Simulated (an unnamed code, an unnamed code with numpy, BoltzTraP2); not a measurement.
## Cs2Se: electron mobility, acoustic against temperature, fitted and tested on a withheld row

System: Cs2Se, 2 Cs and 1 Se in the cell, space group R-3m. Cell as run: a = 5.744, b = 5.744, c = 5.744 Å, angles 60.0, 60.0, 60.0°, 3 atoms. From the study “Cs2Se: polar coupling, polarons and model mobilities”.

Method: DFT LDA, scalar-relativistic, plane waves, PAW (unnamed code). Settings shared by all rows: cutoff 420 eV. The relaxation-time mobilities include in-scattering, computed again from the inputs after a first pass without it. The continuum model cannot tell whether a carrier traps itself on a few atoms, as holes do in many halides and oxides. Two models stand side by side: the polaron model dresses the carrier and counts polar modes alone, while the relaxation-time model keeps the bare mass and adds acoustic and impurity scattering, so their mobilities need not agree. Hellwarth's formula also reads low where kT is well under the phonon energy, by about 3kT/2ħω. These are closed-form models on parabolic, isotropic bands, good for trends.

Models at n = N_ionised = 1e16 cm^-3; no intervalley or optical deformation scattering.

Computed values, one withheld:

```tsv
temperature (K)	electron mobility, acoustic (cm²/Vs)
100	51900
150	28300
200	18400
300	?
400	6500
500	4650
700	2810
```

**Question.** What electron mobility, acoustic should the row at temperature = 300 K hold? Fit a suitable law to the other rows.

**Law.** Phonon-limited mobilities often follow a power of the temperature over a limited range, a straight line of ln μ against ln T. Only rows from 200 K up are used. In symbols, ln μ = c0 + c1 ln T, with electron mobility, acoustic in cm²/Vs.

**Fit.** Least squares on 4 rows: the means are 6.01388 for ln T and 8.7463 for ln μ; the sums about the means are Sxx = 0.841449 and Sxy = -1.26237. So c1 = Sxy/Sxx = -1.5002 and c0 = 8.7463 − c1 × 6.01388 = 17.769.

```tsv
temperature (K)	ln T	ln μ	computed	fit	computed − fit
200	5.2983	9.8201	18400	18407.1	-7.1
400	5.9915	8.7796	6500	6506.5	-6.5
500	6.2146	8.4446	4650	4655.7	-5.7
700	6.5511	7.9409	2810	2810.3	-0.3
```

The exponent is c1 = -1.5, so μ goes as T^-1.5 over this range. This recovers the T^(−3/2) law that the deformation-potential formula has built in.

**Prediction.** At temperature = 300 K, ln T = 5.7038, the fit gives ln μ = 9.2122, so the law predicts 10018.2 cm²/Vs. The computed value is 10000 cm²/Vs, 18.2 below the prediction (0.2 % of it). The row lies between fitted rows, so this is an interpolation.

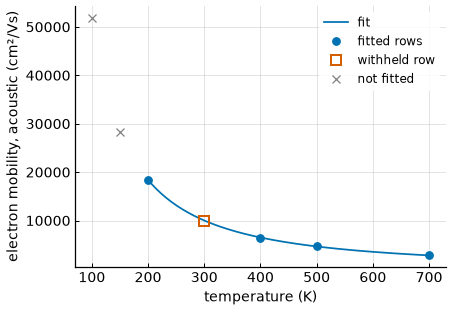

The rows, the fitted law and the withheld row.

Measured cost of this study's runs, whether or not they are used above (LDA, Cs2Se, 3 atoms), all on 2 threads of Arm Neoverse V1, shared host:

| program | run | k-mesh | cutoff | dense mesh | runs | wall time |
| --- | --- | --- | --- | --- | --- | --- |
| unnamed code | SCF | 6×6×6 | 420 eV | – | 3 | 2.6 to 43 s each |
| unnamed code | cell relaxation | 6×6×6 | 420 eV | – | 3 | 5.8 to 17 s each |
| unnamed code | SCF, dense-mesh levels and bands, from a saved state | 6×6×6 | 420 eV | 12×12×12 | 1 | 14 s |
| unnamed code | SCF and states at listed k-points, from a saved state | 6×6×6 | 420 eV | – | 1 | 11 s |
| BoltzTraP2 | BoltzTraP2 interpolation and integration | – | – | 12×12×12 | 1 | 4 s |
| unnamed code | relaxation of atoms and states at listed k-points | 6×6×6 | 420 eV | – | 6 | 6.1 to 21 s each |
| unnamed code | DFPT phonons | 6×6×6 | 420 eV | – | 1 | 1.8 min |

[Launcher and loader lines and one remark on files are left out of these logs.]

[Logs are printed without paths, hosts, clocks, repeated set-up lines and the standing remarks that a program may print on its own settings, such as how far it seeks lower states.]

[Hosts, paths, dates, database ids (printed as entryN), source tags and the programs' standing remarks are cut or masked in the printed files.]
